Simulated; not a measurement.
## NaScSe2 (R-3m): how ε∞ follows the gap

The empty bands of NaScSe2 (R-3m) are shifted up rigidly by Δ, and ε∞ along x is computed for each shift. x, y and z are the Cartesian axes of the input cell.

Cell: a, b, c = 7.264, 7.264, 7.264 Å (primitive vectors), 4 atoms.

Method: PBEsol, independent particles, k-mesh 8×8×8 with interpolation inside its cells, Gaussian parameter 0.1 eV.

Launch of the response step: `dft run input.yaml --threads 4 --pin off --max-ram 8192MiB --backend cpu --events-out ev --progress --plain --runs-dir out`. The series took 11.5 min in all, on 4 threads of Intel(R) Xeon(R) Processor @ 2.50GHz (Skylake/Cascade Lake), with other jobs on the host.

```tsv
Δ (eV)	ε∞ along x
0.00	8.837
0.40	8.095
0.80	7.500
1.20	7.010
1.60	6.597
2.00	?
```

With one effective transition at E₀ and fixed dipole strength, ε∞ − 1 = A/(E₀ + Δ), so 1/(ε∞ − 1) is linear in Δ.

Working, on the rows shown:

| x = Δ (eV) | y = 1/(ε∞ − 1) |
| --- | --- |
| 0 | 0.1276 |
| 0.4 | 0.140944 |
| 0.8 | 0.153846 |
| 1.2 | 0.166389 |
| 1.6 | 0.178667 |

Means: x̄ = 0.8, ȳ = 0.15349. Σ(x − x̄)(y − ȳ) = 0.05103, Σ(x − x̄)² = 1.6. Slope = 0.05103 / 1.6 = 0.03189; intercept = ȳ − slope · x̄ = 0.12797. Turned back into ε∞ along x, the line misses the rows shown by at most 0.023.

Task: Fill in the last column of the withheld row.

Result: At x = 2 the line gives y = 0.19176, that is 6.215. The run gave 6.243, so the extrapolation is off by 0.028, 1.1 % of the range in the table.

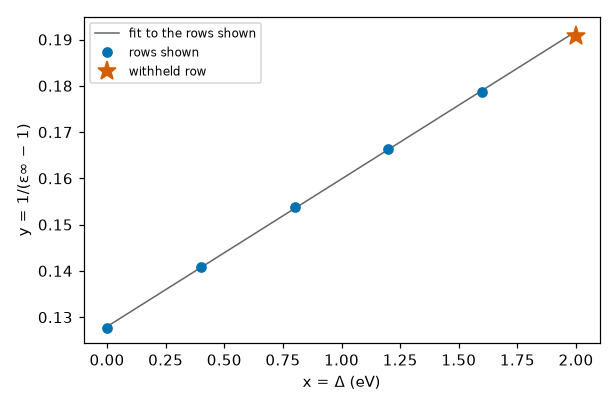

Refitted with all rows, the slope is 0.03153 and the intercept 0.12817. These give E₀ = intercept/slope = 4.1 eV, far above the least direct gap of 1.90 eV: most of the screening comes from transitions well over the edge. Over the first step ε∞ falls by 21 % per eV. Excitons are left out and so are local fields; PBEsol gaps are as a rule too small. Spin-orbit coupling is left out.

[Logs are printed without paths, hosts, clocks, repeated set-up lines and the standing remarks that a program may print on its own settings, such as how far it seeks lower states.]
